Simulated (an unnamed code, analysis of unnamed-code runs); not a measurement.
**BP (F-43m):Ca_B, thermodynamic levels from a 64-atom cell**

Charge states of Ca_B in BP (F-43m), set against the band edges. Model: a cell of 64 host atoms with 1 B taken out and 1 Ca put in.

Method: place-levels on LDA runs: charge-transition levels and formation energies with image-charge correction and potential alignment at the atomic sites, in the unnamed code.

### Step 1. Starting point

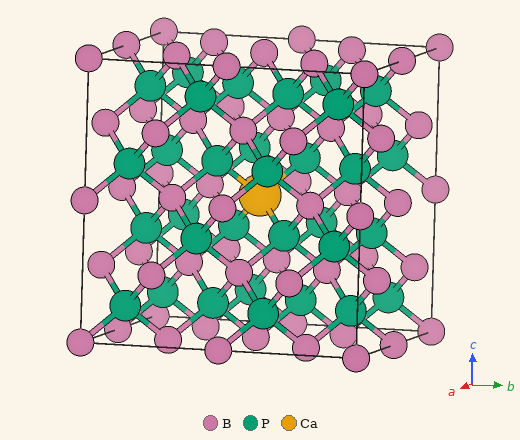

The starting structure, seen slightly off an axis (boron pink, phosphorus teal, calcium orange). Bonds to atoms that aren't drawn are left out. Some periodic images of atoms are drawn too.

The cell holds 64 atoms: 31 B, 32 P and 1 Ca. Its edges and angles: a = 8.981 Å, b = 8.981 Å, c = 8.981 Å, α = 90.0°, β = 90.0°, γ = 90.0°. It derives from BP (space group F-43m). Nearest the centre at fractional (0.500, 0.500, 0.500): Ca57 at 0.00 Å, P8 at 1.94 Å, P53 at 1.94 Å, P31 at 1.94 Å, P46 at 1.94 Å, B27 at 3.18 Å, B19 at 3.18 Å, B12 at 3.18 Å.

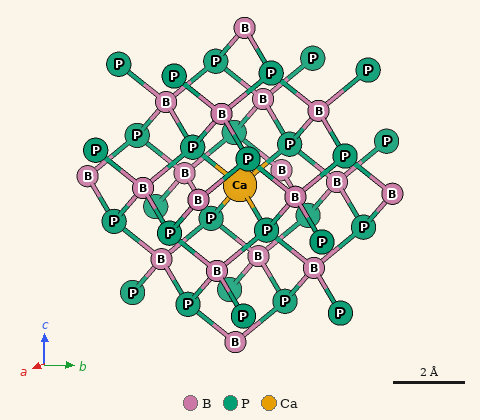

The atoms within 5 Å of the centre.

Screening for the image-charge correction: ε∞ = 9.30, ε0 = 9.45, computed on the host (DFPT, PBEsol, on the LDA cell), and a cell off the functional's own equilibrium shifts the ionic part.

The cell's shortest repeat is 9.0 Å.

### Step 2. Charge states

Levels follow from differences of total energies between charge states, each relaxed by itself.

Random displacements of about 0.05 Å break the site symmetry at the start, so that the relaxation can reach a distorted minimum if there is one. Forces are taken at the zone centre alone. The cell holds 1 electron more than the neutral one, with a uniform background that keeps it neutral on the whole.

The sampling was tested on the host first: at the k-points planned (1x1x1 Gamma-centred) its energy lies 0.111 eV an atom from the dense-mesh value, so the final energies take a denser sampling.

One state's input; the others differ in charge, spin, start and seed, and in occupations where the table says so.

qm1.relax_smeared/input.yaml

```yaml
crystal:
  lattice:
    - [8.98063008, 0.0, 0.0]
    - [0.0, 0.0, -8.98063008]
    - [0.0, 8.98063008, 0.0]
  atoms:
    - { symbol: B, position: [0.0, 0.0, 0.0] }
    - { symbol: B, position: [0.0, 0.25, 0.25] }
[... 5 atom lines left out ...]
    - { symbol: P, position: [0.375, 0.375, 0.375] }
[... 3 atom lines left out ...]
    - { symbol: B, position: [0.25, 0.25, 0.5] }
[... 6 atom lines left out ...]
    - { symbol: B, position: [0.25, 0.5, 0.25] }
[... 4 atom lines left out ...]
    - { symbol: P, position: [0.375, 0.875, 0.375] }
[... 2 atom lines left out ...]
    - { symbol: B, position: [0.25, 0.5, 0.75] }
    - { symbol: B, position: [0.25, 0.75, 0.5] }
[... 2 atom lines left out ...]
    - { symbol: P, position: [0.375, 0.625, 0.625] }
[... 2 atom lines left out ...]
    - { symbol: B, position: [0.5, 0.25, 0.25] }
[... 7 atom lines left out ...]
    - { symbol: B, position: [0.5, 0.25, 0.75] }
[... 1 atom line left out ...]
    - { symbol: B, position: [0.75, 0.25, 0.5] }
[... 1 atom line left out ...]
    - { symbol: P, position: [0.625, 0.375, 0.625] }
[... 3 atom lines left out ...]
    - { symbol: B, position: [0.5, 0.75, 0.25] }
    - { symbol: B, position: [0.75, 0.5, 0.25] }
[... 1 atom line left out ...]
    - { symbol: P, position: [0.625, 0.625, 0.375] }
[... 3 atom lines left out ...]
    - { symbol: Ca, position: [0.5, 0.5, 0.5] }
    - { symbol: B, position: [0.5, 0.75, 0.75] }
    - { symbol: B, position: [0.75, 0.5, 0.75] }
    - { symbol: B, position: [0.75, 0.75, 0.5] }
    - { symbol: P, position: [0.625, 0.625, 0.875] }
[... 1 atom line left out ...]
    - { symbol: P, position: [0.875, 0.625, 0.625] }
    - { symbol: P, position: [0.875, 0.875, 0.875] }
  host:
    repeats: [2, 2, 2]
    atoms:
      - { symbol: B, position: [0.0, 0.0, 0.0] }
      - { symbol: B, position: [0.0, 0.5, 0.5] }
      # ... 6 more atoms of the perfect host
total_charge: -1
basis:
  ecutwfc: 420
  xc_grid: 2
hamiltonian:
  xc: lda
kpoints:
  mp_grid: { grid: [1, 1, 1] }
scf:
  occupations: { method: fermi_dirac, width: 0.01 }
  max_iter: 80
output:
  forces: true
  charged_corrections:
    epsilon: 9.3
    static_epsilon: 9.45
    defect_position: [0.5, 0.5, 0.5]
relax:
  f_tol: 0.01
  max_steps: 80
  random_displacement: { amplitude: 0.05, seed: 19 }
checkpoint:
  write: "../qm1.relax_smeared.run"
  compress: false
  write_wavefunctions: true
  write_every: 100000
```

Run with:

```console
dft run input.yaml --threads 4 --pin off --max-ram 7536MiB --backend cpu --events-out ev --progress --plain --runs-dir out
```

Defect states can disperse in a cell of this size, so the energy is taken again at a 2×2×2 shifted mesh, on the relaxed structure.

The run of this state that the levels use, under LDA:

qm1.point/input.yaml

```yaml
crystal:
  checkpoint: "../qm1.relax_smeared.run"
  host: checkpoint
total_charge: -1
basis:
  ecutwfc: 420
  xc_grid: 2
hamiltonian:
  xc: lda
kpoints:
  mp_grid: { grid: [2, 2, 2], shift: [0.5, 0.5, 0.5] }
scf:
  occupations: { method: fermi_dirac, width: 0.01 }
  max_iter: 80
output:
  forces: true
  eigenvalues: true
  charged_corrections:
    epsilon: 9.3
    static_epsilon: 9.45
    defect_position: [0.5, 0.5, 0.5]
  eigenstates: { localisation: true }
  populations: true
  band_densities: [{ bands: [v1, v1] }, { bands: [c1, c1] }]
  write_density: true
  write_potential: true
  volumetric_format: npy
checkpoint:
  write: "../qm1.point.run"
  compress: false
  write_wavefunctions: false
  write_every: 100000
```

Relaxations under LDA at the zone centre alone; times on 4 threads of Arm Neoverse V1, shared host:

```
charge  moment (μB)  occupations    outcome  steps  largest displacement against the far atoms (Å)  time
     0            1  fermi-dirac  converged     15                                            0.77  85 s
    −1            0  fermi-dirac  converged     12                                            0.80  36 s
    −1            2  fermi-dirac  converged     14                                            0.81  83 s
```

Single points under LDA at a 2×2×2 shifted mesh; times on 4 threads of Arm Neoverse V1, shared host:

```
charge  moment (μB)  occupations    outcome     time
     0            1  fermi-dirac  converged  1.7 min
    −1            0  fermi-dirac  converged     44 s
    −1            2  fermi-dirac  converged  1.9 min
```

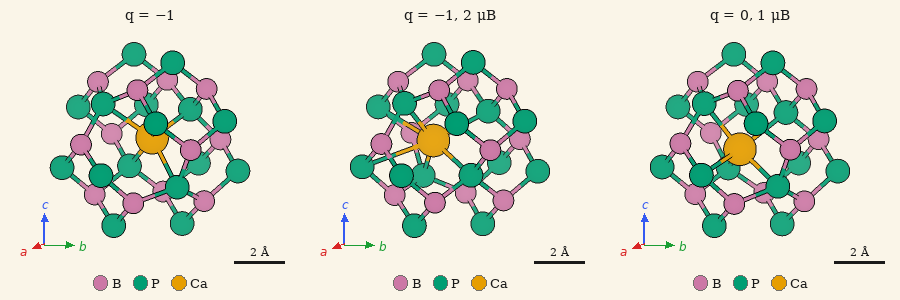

The structures near the centre after relaxation with LDA, by charge.

Distances (Å) from Ca57 to the nearest atoms after relaxation with LDA:

```
charge  moment (μB)      1.      2.      3.      4.      5.      6.
    −1            0  P 2.46  P 2.46  P 2.46  P 2.64  B 2.65  B 2.65
    −1            2  P 2.42  P 2.42  P 2.56  P 2.56  B 2.77  B 2.77
     0            1  P 2.44  P 2.44  P 2.46  B 2.64  B 2.64  P 2.65
```

### Step 3. place-levels, LDA

A charged cell interacts with its images and the background, and its potential has another zero than the host's. place-levels removes the first by a point-charge model, screened by the static dielectric constant since the ions have relaxed around the charge, and the second by comparing potentials at atoms far from the defect.

The host is a run of the defect-free crystal in the same cutoffs, grids and k-points, so that basis and sampling errors cancel in part in the differences. The host is run in a cell of 8 atoms on a matching mesh. Its band edges are searched through the zone by a band path, so the gap is smaller than, or equal to, that on the mesh. Chemical potentials are energies per atom of B (alpha-rhombohedral (B12)) and Ca (fcc), run with the same functional and cutoff.

levels.point.yaml

```yaml
host:
  run: host.point.run
states: [q0_M1.point.run, qm1.point.run, qm1_M2.point.run]
geometry_from:
  q0_M1.point.run: q0_M1.relax_smeared.run
  qm1.point.run: qm1.relax_smeared.run
  qm1_M2.point.run: qm1_M2.relax_smeared.run
chemical_potentials:
  B:
    energy: -149.773834
    dataset: "<sha256 of the dataset>"
  Ca:
    energy: -1772.602463
    dataset: <sha256 of the dataset>
epsilon: 9.3
static_epsilon: 9.45
vertical:
  - { from: qm1.point.run, to: qm1.point_neutral.run }
  - { from: qm1_M2.point.run, to: qm1_M2.point_neutral.run }
```

Run with:

```console
dft place-levels levels.point.yaml -- --threads 4 --pin off --max-ram 7536MiB
```

Numbers of over 12 decimals in the logs are rounded to 6 here.

The program printed:

```text
[... repeated set-up lines and file paths are left out, and long positions are rounded to six places ...]
(0/-1) 0.641 eV above the valence edge, 0.504 eV under the conduction edge
formation energy of charge 0: +5.610 eV with the Fermi level at the valence edge
formation energy of charge -1: +6.251 eV with the Fermi level at the valence edge
vertical -1 to 0: no energy, since no alignment is typed
  the change from vertical[0].from (qm1.point.run) to vertical[0].to (qm1.point_neutral.run): by its potential at epsilon 9.3 it stands at 0.672 0.579 0.579, with an rms radius of about 4.4 Å (2.0 2.8 2.8 Å across the planes of the cell's vectors); [...]
vertical -1 to 0: no energy, since no alignment is typed
  the change from vertical[1].from (qm1_M2.point.run) to vertical[1].to (qm1_M2.point_neutral.run): by its potential at epsilon 9.3 it stands at 0.498 0.235 0.501, with an rms radius of about 6.2 Å (4.0 2.7 4.0 Å across the planes of the cell's vectors); [...]
  edges by lda, gap 1.144 eV; the host is sampled to repeats of 25.40 Å
  the defect's cells are sampled to repeats of 25.40 Å, like sampling
  charge 0: +0.000 eV for its dipole among its images, +0.000 omitted
  charge -1: -29659.4818 eV with its correction of -0.101 eV, at epsilon 9.45, aligned at sites: +0.3421 eV, mean over 35 atomic sites at or beyond 4.49 Å from the defect at [0.5000, 0.5000, 0.5000], with +0.000000 for the charge's moments and without [...]
  charge -1: states[2] (qm1_M2.point.run) stands 0.962 eV higher, with a moment of 2.00 μB against 0.00
  states[2] (qm1_M2.point.run): levels filled in part (TS 0.003 eV): its energy is of no whole electron's
  of states[0] (q0_M1.point.run): its alignment with the host at atomic sites is doubtful: the mean over the far sites moves by -0.1733 eV from their farther parts to their nearer, more than 0.05 eV. [...]
  of states[1] (qm1.point.run): it parts from the run at its places by a charge that spreads by about 2.8 Å along one vector (1.6 Å or more is wide), by its potential at epsilon 9.3, taken for that of held ions (one typed too small widens it), where the cell [...]
  of states[2] (qm1_M2.point.run): it parts from the run at its places by a charge that spreads by about 4 Å along one vector (1.6 Å or more is wide), by its potential at epsilon 9.3, taken for that of held ions (one typed too small widens it), where the cell [...]
  of vertical[0].from (qm1.point.run): its displacements don't fall off away from the defect: farther atoms stand 0.029 Å off the host's places. [...]
  of vertical[0].to (qm1.point_neutral.run): its displacements don't fall off away from the defect: farther atoms stand 0.029 Å off the host's places. [...]
  vertical[1].from (qm1_M2.point.run): levels filled in part (TS 0.003 eV): its energy is of no whole electron's
  of vertical[1].from (qm1_M2.point.run): its displacements don't fall off away from the defect: farther atoms stand 0.022 Å off the host's places. [...]
  of vertical[1].to (qm1_M2.point_neutral.run): its displacements don't fall off away from the defect: farther atoms stand 0.022 Å off the host's places. [...]
```

Wall time 0.35 s (4 threads of Arm Neoverse V1, shared host).

Levels between the charges placed, in eV above the valence top:

```
     gap (eV)  (0/−1)
LDA      1.14    0.64
```

Corrections by state:

```
charge  moment (μB)  image terms and alignment (eV)  band filling (eV)  ε used  over the lowest of its charge, as the program ranks them, band filling apart (eV)
     0          1.0                           0.000                  -       -                                                                              0.000
    −1          0.0                          -0.101                  -    9.45                                                                              0.000
    −1          2.0                          -0.097                  -    9.45                                                                              0.962
```

The charged structures listed were also run neutral, and place-levels reads from each pair, by the potential or the spins, how wide the charge is by which they differ; that can be the carrier of either run.

```
charge  rms radius (Å)  spread where it is widest against the cell (Å)  wide from (Å)  reading
    −1             4.4                                            2.79           1.56     wide
```

The neutral runs of these pairs need not share the spin of the lowest neutral state, and very wide values only mean spread over the cell.

From the program's caveats on the states, each cut to its opening words:

- charge 0 (1 μB): its alignment with the host at atomic sites is doubtful: the mean over the far sites moves by -0.1733 eV from their farther parts to their nearer, more than [...]
- charge 0 (1 μB): its displacements don't fall off away from the defect: farther atoms stand 0.026 Å off the host's places
- charge 0 (1 μB): its moments are held at its close (magnetization.spin_locking), by a field of 0.044 eV a Bohr magneton, and its energy and levels are of the state that this [...]
- charge −1: it parts from the run at its places by a charge that spreads by about 2.8 Å along one vector (1.6 Å or more is wide), by its potential at epsilon 9.3, taken [...]
- charge −1: its alignment with the host at atomic sites is doubtful: the mean over the far sites moves by -0.2394 eV from their farther parts to their nearer, more than [...]
- charge −1: the host's ions (past the first shell or, of a walk that freed a part, those that it held) aren't shown at rest: they stand up to 0.087 Å off their sites, [...]
- charge −1: its displacements don't fall off away from the defect: farther atoms stand 0.029 Å off the host's places
- charge −1 (2 μB): it parts from the run at its places by a charge that spreads by about 4 Å along one vector (1.6 Å or more is wide), by its potential at epsilon 9.3, taken for [...]
- charge −1 (2 μB): its alignment with the host at atomic sites is doubtful: the mean over the far sites moves by -0.1933 eV from their farther parts to their nearer, more than [...]
- charge −1 (2 μB): the host's ions (past the first shell or, of a walk that freed a part, those that it held) aren't shown at rest: they stand up to 0.101 Å off their sites, [...]
- charge −1 (2 μB): its displacements don't fall off away from the defect: farther atoms stand 0.022 Å off the host's places
- charge −1 (2 μB): its moments are held at its close (magnetization.spin_locking), by a field of 0.599 eV a Bohr magneton, and its energy and levels are of the state that this [...]

The host's formation energy from the elements is -0.453 eV per atom; it sets how far the chemical potentials can move.

Limit set by the element alone; other compounds of these elements are not counted. Chemical potentials from the elements' reference states: B 0.00 eV, P -0.91 eV, Ca 0.00 eV. Formation energies (B-rich), with the Fermi level at the valence top and at the conduction bottom (gap 1.14 eV):

```
charge  at valence top (eV)  at conduction bottom (eV)  correction included (eV)
     0                 5.61                       5.61                      0.00
    −1                 6.25                       5.11                     -0.10
```

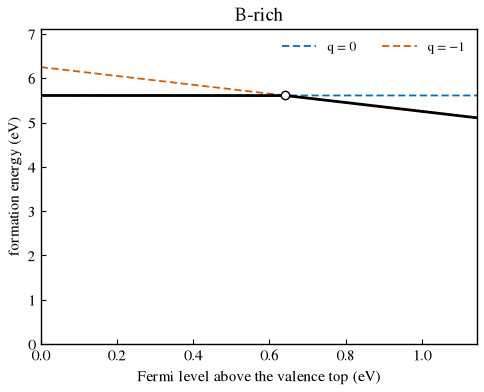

Formation energy against Fermi level; the thick line follows the lowest charge state and circles mark the transition levels.

Limit set by the element alone; other compounds of these elements are not counted. Chemical potentials from the elements' reference states: P 0.00 eV, B -0.91 eV, Ca 0.00 eV. Formation energies (P-rich), with the Fermi level at the valence top and at the conduction bottom (gap 1.14 eV):

```
charge  at valence top (eV)  at conduction bottom (eV)  correction included (eV)
     0                 4.71                       4.71                      0.00
    −1                 5.35                       4.20                     -0.10
```

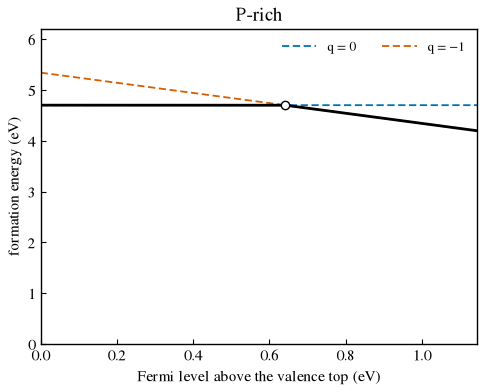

Formation energy against Fermi level; the thick line follows the lowest charge state and circles mark the transition levels.

Charge transition levels, in eV, zero at the valence-band top of the host:

```
      conduction bottom  valence top
Ca_B               1.14         0.00
```

```
       level  energy (eV)
Ca_B  (0/−1)         0.64
```

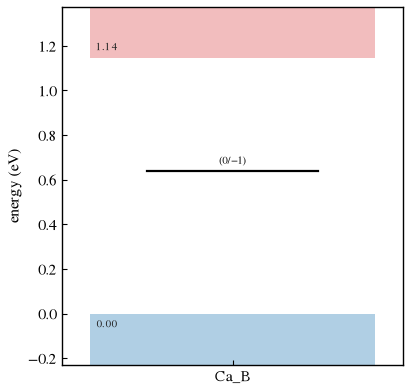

Charge transition levels. Shaded: valence and conduction bands.

### Step 4. A changed set-up

The levels are placed again with one choice changed, to see how much they rest on it.

levels.try0.yaml is levels.point.yaml with these lines changed:

```diff
-epsilon: 9.3
-static_epsilon: 9.45
+epsilon: 500.0
+static_epsilon: 500.0
```

Run with:

```console
dft place-levels levels.try0.yaml -- --threads 4 --pin off --max-ram 7536MiB
```

The program printed:

```text
(0/-1) 0.488 eV above the valence edge, 0.656 eV under the conduction edge
formation energy of charge 0: +5.610 eV with the Fermi level at the valence edge
formation energy of charge -1: +6.099 eV with the Fermi level at the valence edge
vertical -1 to 0: no energy, since no alignment is typed
vertical -1 to 0: no energy, since no alignment is typed
  edges by lda, gap 1.144 eV; the host is sampled to repeats of 25.40 Å
[... the lines on each state left out ...]
```

Wall time 0.33 s (4 threads of Arm Neoverse V1, shared host).

The change: a very large dielectric constant, which removes the point-charge term and changes the alignment.

Levels in eV above the valence top; the changed ones are not the defect's:

```
           gap (eV)  (0/−1)
  changed      1.14    0.49
as set up      1.14    0.64
```

The largest shift is 0.15 eV.

### Step 5. What came out

```json
{
  "gap of the host": "1.14 eV (LDA)",
  "level (0/minus 1)": "0.64 eV above the valence top",
  "lowest of the charges placed, just above the valence top (0.02 eV)": "0",
  "lowest of the charges placed, just below the conduction bottom (0.02 eV)": "−1",
  "lowest formation energy at mid-gap of the charges run, B-rich": "5.61 eV",
  "lowest formation energy at mid-gap of the charges run, P-rich": "4.71 eV"
}
```

In words: Of the charges placed (−1 and 0), the lowest changes at 0.64 eV (0/−1) above the valence top, in a gap of 1.14 eV. Charges above 0 and below −1 were not placed, so these runs say nothing of levels that involve them. States placed: 0 at 1 μB; −1 at 0 μB and 2 μB. Other spin states or structures, where not listed, weren't placed. Ca is taken at its element; compounds, which aren't counted here, bound the chemical potentials and would shift these formation energies. The program doubts the alignment of potentials for at least one state, a sign that the cell is small. What this leaves open: the images are only 9.0 Å apart; LDA makes the gap too small and tends to spread out bound carriers; force components of up to 0.39 eV/Å remain in a run at the final settings.

[Logs are printed without paths, hosts, clocks, repeated set-up lines and the standing remarks that a program may print on its own settings, such as how far it seeks lower states.]

[Hosts, paths, dates, database ids (printed as entryN), source tags and the programs' standing remarks are cut or masked in the printed files.]

[Where a table of states has a column of steps, it counts the stored structures, which are thinned; the runs took as many ionic steps or more.]

[A defect's name tells the site on which it was built; relaxed atoms can leave that site.]

[For some hosts the program warned that the k-mesh of the response run may be too coarse for force constants and the static dielectric constant; such warnings are not shown here.]
